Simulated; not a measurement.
# How fast a defect catches an electron: F_O in SiO₂

F on an O site (F_O) in SiO₂ (P3₁21), in a supercell of 72 atoms. It takes up an electron and goes from charge +1 to 0, without light: the energy goes into the lattice (PBE curves).

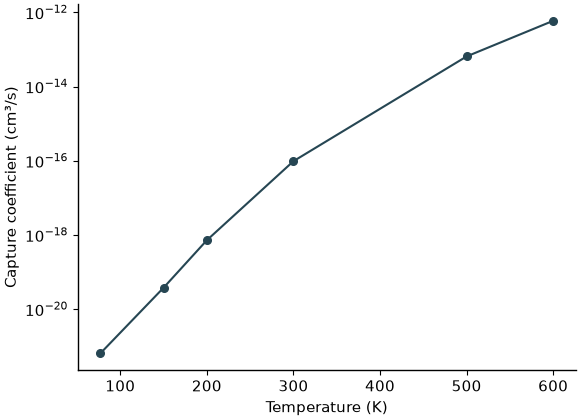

At 300 K the coefficient is 9.7 × 10⁻¹⁷ cm³/s. With 1 × 10¹⁷ such defects per cm³ a free electron would last about 0.10 s if nothing else caught it; capture with light isn't counted. From 77 to 600 K it changes by a factor of 9.2 × 10⁸, upwards, as is usual for capture by vibrations. Only one effective coordinate of the defect is counted, no long-range polar vibration of the host. In PBE each capture sets 1.49 eV free, which goes into vibrations; as the gap is too small there, the true figure may well be larger. Such rates depend exponentially on the curves, so errors of a power of ten or more are common, and a semilocal functional misplaces the level.

Unless a measurement is named, the values are calculated.

Wall times in the study that this comes from, which may hold more runs than are used here, all on 4 threads of Arm Neoverse V2, shared host:

| run | level | formula | atoms | charge | k-mesh | cutoff | runs | wall time |
| --- | --- | --- | --- | --- | --- | --- | --- | --- |
| relaxation of atoms | PBE, spin-polarised | Si24O47F | 72 | 0 | 1×1×1 | 420 eV | 1 | 2.6 min |
| relaxation of atoms | PBE | Si24O47F | 72 | +1 | 1×1×1 | 420 eV | 1 | 37 s |
| relaxation of atoms | PBE | SiO2 | 18 | 0 | 2×2×1 | 420 eV | 1 | 1.3 s |
| SCF and fields at the nuclei, from a saved state | PBE, spin-polarised | Si24O47F | 72 | 0 | 1×1×1 | 420 eV | 1 | 16 s |
| SCF, from a saved state | PBE | Si24O47F | 72 | +1 | 1×1×1 | 420 eV | 10 | 3.9 to 9.1 s each |
| SCF, from a saved state | PBE, spin-polarised | Si24O47F | 72 | 0 | 1×1×1 | 420 eV | 10 | 7.2 to 20 s each |
| SCF | PBE | SiO2 | 18 | 0 | 2×2×1 | 420 eV | 1 | 0.95 s |
| SCF and bands | PBE | SiO2 | 9 | 0 | 7×7×5 | 420 eV | 2 | 13 to 15 s each |
| SCF | PBE, spin-polarised | Si24O47F | 72 | 0 | 1×1×1 | 820 eV | 1 | 64 s |
| SCF, from a saved state | PBE, spin-polarised | Si24O47F | 72 | 0 | 1×1×1 | 820 eV | 4 | 52 to 56 s each |
| SCF and states at listed k-points, from a saved state | PBE | SiO2 | 9 | 0 | 7×7×5 | 420 eV | 1 | 2.9 s |
| capture-carriers (post-processing) | PBE | Si24O47F | 72 | 0 | – | – | 1 | 0.41 s |

Each time is that of one step. Some steps read the files of earlier runs, which need not all be listed here.
